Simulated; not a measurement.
# N on the O site in SrO: how the atoms around it move

N on the O site in SrO, a crystal with space group Fm3̄m: neutral, in a supercell of 54 atoms whose total spin moment was set to 1 μB. The atoms were relaxed with r²SCAN.

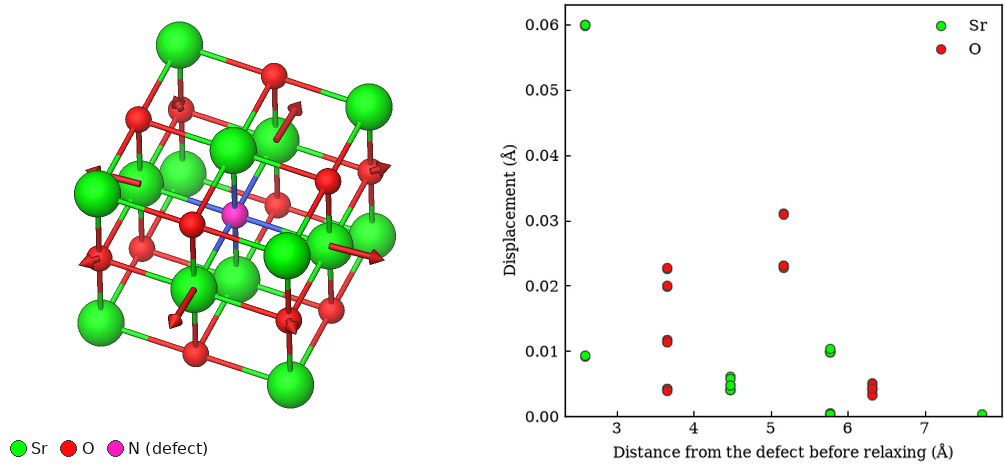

Left: the surroundings of the defect before relaxing, with arrows 25 times as long as the displacements. Right: how far each other atom moves.

The nearest neighbours of the N atom are six Sr. Their distance from it grows from 2.58 to 2.62 Å on average. They don't all do so alike: afterwards they lie between 2.58 and 2.64 Å away. The largest displacement of another atom is 0.06 Å; beyond 5.5 Å, half the shortest distance between a defect and its periodic image, no atom moves by more than 0.02 Å.

Cost of the run (relaxation of atoms, r2SCAN, spin-polarised, Sr27NO26, 54 atoms, k-mesh 1×1×1, cutoff 500 eV): 8.4 min of wall time on 4 threads of Intel Xeon Platinum 8259CL at 2.50GHz (Skylake/Cascade Lake), shared host.
